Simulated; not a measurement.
# H2O2 (triplet): the correlation ladder at distance O1–H3 along a hydrogen transfer = 1.201 Å, cc-pVDZ, part 2 of 2

Gaussian basis; cc-pVDZ, core rule «outside noble gas», up to 2 orbitals frozen.

### 12 CASSCF and NEVPT4(SD), 14 electrons in 10 orbitals

File in.yaml:

```yaml
crystal:
  periodic: [false, false, false]
  atoms:
    - {symbol: O, position_ang: [-1.077591, -0.027457, 0.000000]}
    - {symbol: H, position_ang: [-1.326900, 0.899119, 0.000000]}
    - {symbol: H, position_ang: [0.123409, -0.027457, 0.000000]}
    - {symbol: O, position_ang: [1.153409, -0.027457, 0.000000]}
basis:
  gaussian: {orbitals: cc-pVDZ}
magnetization: {spin_polarized: false, initial_magnetization: 2}
correlation: {method: fic_nevpt4_sd, electrons: outside_noble_gas, active_space: {window: {electrons: 14, orbitals: 10}, shells: [{species: H, l: s, shell: 1}, {species: O, l: s, shell: 2}, {species: O, l: p, shell: 2}]}}
```

Launch:

```console
$ dft run in.yaml --threads 1 --pin off --events-out ev --progress --plain --max-ram 2393MiB
```

What it wrote, shortened:

```text
Functional definition: HF
  name "HF"
  cite "Fock, Z. Phys. 61, 126 (1930) doi:10.1007/BF01340294"
  parent pbe
[...]
611 factors; integrals over basis functions are off by at most 2.6e-7 eV
[...]
mean field -4101.78759434 eV, -150.7379138004 hartree, gradient 3.0e-6 eV, S^2 2.000000; 16 other end points of the search recorded, 0 dependent functions left out
reference -4101.78759434 eV, -150.7379138004 hartree; 10, 8 occupied and 28, 30 virtual orbitals, 611 factors
state -4103.57839377 eV, -150.8037244657 hartree
state -4103.57839377 eV, -150.8037244657 hartree; corrected -4111.74247459 eV, -151.1037489020 hartree
Total energy: -4111.74247459 eV, -151.1037489020 hartree
Checks for a lower state left out: starts, orbital_swaps
```

Wall time 6 s (1 thread of Arm Neoverse V1, shared host); peak memory 0.54 GiB.

From the report: 7,168 determinants; active occupations 2.00, 2.00, 2.00, 1.99, 1.98, 1.97, 1.01, 1.00, 0.03, 0.02.

### 13 CASSCF and NEVPT2, 14 electrons in 10 orbitals

File in.yaml:

```yaml
crystal:
  periodic: [false, false, false]
  atoms:
    - {symbol: O, position_ang: [-1.077591, -0.027457, 0.000000]}
    - {symbol: H, position_ang: [-1.326900, 0.899119, 0.000000]}
    - {symbol: H, position_ang: [0.123409, -0.027457, 0.000000]}
    - {symbol: O, position_ang: [1.153409, -0.027457, 0.000000]}
basis:
  gaussian: {orbitals: cc-pVDZ}
magnetization: {spin_polarized: false, initial_magnetization: 2}
correlation: {method: sc_nevpt2, electrons: outside_noble_gas, active_space: {window: {electrons: 14, orbitals: 10}, shells: [{species: H, l: s, shell: 1}, {species: O, l: s, shell: 2}, {species: O, l: p, shell: 2}]}}
```

Launched as before.

What it wrote, shortened:

```text
Functional definition: HF
  name "HF"
  cite "Fock, Z. Phys. 61, 126 (1930) doi:10.1007/BF01340294"
  parent pbe
[...]
611 factors; integrals over basis functions are off by at most 2.6e-7 eV
[...]
mean field -4101.78759434 eV, -150.7379138004 hartree, gradient 3.0e-6 eV, S^2 2.000000; 16 other end points of the search recorded, 0 dependent functions left out
reference -4101.78759434 eV, -150.7379138004 hartree; 10, 8 occupied and 28, 30 virtual orbitals, 611 factors
state -4103.57839377 eV, -150.8037244657 hartree
state -4103.57839377 eV, -150.8037244657 hartree; corrected -4110.60489793 eV, -151.0619437310 hartree
Total energy: -4110.60489793 eV, -151.0619437310 hartree
Checks for a lower state left out: starts, orbital_swaps
```

Run time: 3.4 s. Hardware: 1 thread of Arm Neoverse V1, shared host.

From the report: 7,168 determinants; active occupations 2.00, 2.00, 2.00, 1.99, 1.98, 1.97, 1.01, 1.00, 0.03, 0.02.

### 14 How many determinants matter

Natural occupations of the CASSCF valence state about the gap (report; correlated orbitals 4 to 10): 1.995, 1.977, 1.966, 1.007, 1.005, 0.033, 0.024. The count of effectively unpaired electrons, Σ n²(2 − n)², is 2.01; a single determinant of this spin has 2.

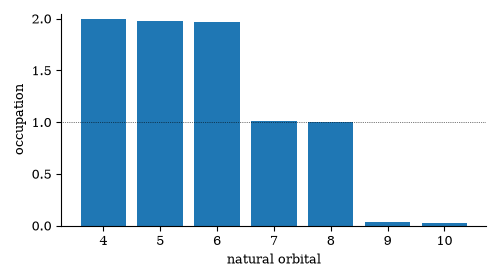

Natural occupations of the CASSCF valence state.

### 15 All levels against the top one

The yardstick is UCCSDT(Q), where the cluster series has nearly closed. Rows without a time come out of other runs: HF, MP2 and CCSD of CCSD(T), CCSDT of CCSDT(Q), CASSCF and MRCISD of the multireference runs. The times of RCCSD(T), UCCSD(T) include forces.

Differences are taken before rounding.

```
            method  energy from the lowest RHF (meV)  from UCCSDT(Q) (meV)   time
               RHF                               0.0              +10068.5       
               UHF                            -404.1               +9664.4       
              RMP2                           -9026.4               +1042.1       
              UMP2                           -9055.0               +1013.5       
              CISD                           -9109.0                +959.6  5.5 s
             RCCSD                           -9849.5                +219.0       
             UCCSD                           -9861.2                +207.3       
          RCCSD(T)                          -10020.4                 +48.2   24 s
          UCCSD(T)                          -10023.8                 +44.7   25 s
           BCCD(T)                          -10023.3                 +45.2    7 s
            RCCSDT                          -10045.3                 +23.3       
            UCCSDT                          -10047.1                 +21.4       
         RCCSDT(Q)                          -10066.6                  +1.9   53 s
         UCCSDT(Q)                          -10068.5                     0   46 s
       CASSCF pair                            -827.8               +9240.7       
       NEVPT2 pair                           -9176.7                +891.9  1.8 s
       MRCISD pair                           -9268.8                +799.7       
     MRCISD+Q pair                           -9921.9                +146.7  2.2 s
    CASSCF valence                           -1790.8               +8277.7       
    NEVPT2 valence                           -8817.3               +1251.2  3.4 s
NEVPT4(SD) valence                           -9954.9                +113.6    6 s
    MRCISD valence                           -9483.0                +585.5       
  MRCISD+Q valence                          -10000.6                 +67.9    7 s
```

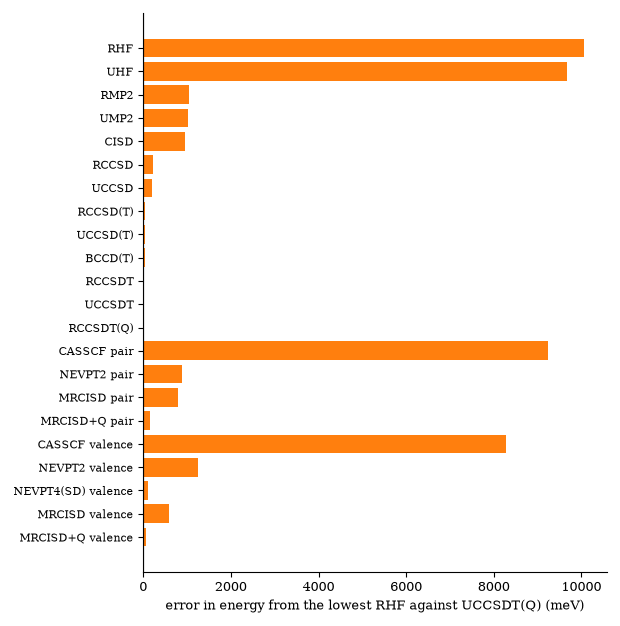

How far each level lands from UCCSDT(Q).

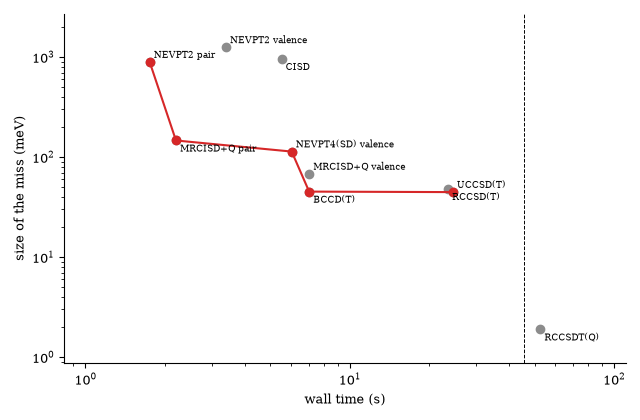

Miss against cost. Red marks the levels that no quicker level drawn beats (of those quicker than the yardstick), and the dashed line is the time of UCCSDT(Q). Times are from a shared host.

### 16 Summary of results

This closing draws on all 2 parts.

| quantity | value |
| --- | --- |
| UCCSDT(Q) below the RHF energy | -10.0685 eV |
| RMP2 from UCCSDT(Q) | +1042.1 meV |
| UMP2 from UCCSDT(Q) | +1013.5 meV |
| RCCSD from UCCSDT(Q) | +219.0 meV |
| RCCSD(T) from UCCSDT(Q) | +48.2 meV |
| UCCSD(T) from UCCSDT(Q) | +44.7 meV |
| RCCSDT(Q) from UCCSDT(Q) | +1.9 meV |
| NEVPT2 pair from UCCSDT(Q) | +891.9 meV |
| MRCISD+Q pair from UCCSDT(Q) | +146.7 meV |
| NEVPT2 valence from UCCSDT(Q) | +1251.2 meV |
| levels within 1 kcal/mol (43 meV) | RCCSDT, UCCSDT, RCCSDT(Q) |
| T1 diagnostic | 0.040 |
| effectively unpaired electrons | 2.01 |

What this shows: RCCSD(T) lands +48.2 meV from the yardstick (0.5 % of the correlation energy). One determinant dominates. Of the multireference levels listed MRCISD+Q valence comes nearest in total energy (+67.9 meV), which doesn't show that its space is the better one. These misses are within one basis, not against nature; the frozen cores of restricted and unrestricted runs differ, which can shift their rows.

UCCSD(T) reaches 44.7 meV from the reference in 25 s, where UCCSDT(Q) took 46 s; the quickest level in the cost chart, NEVPT2 pair, takes 1.8 s and misses by 891.9 meV.
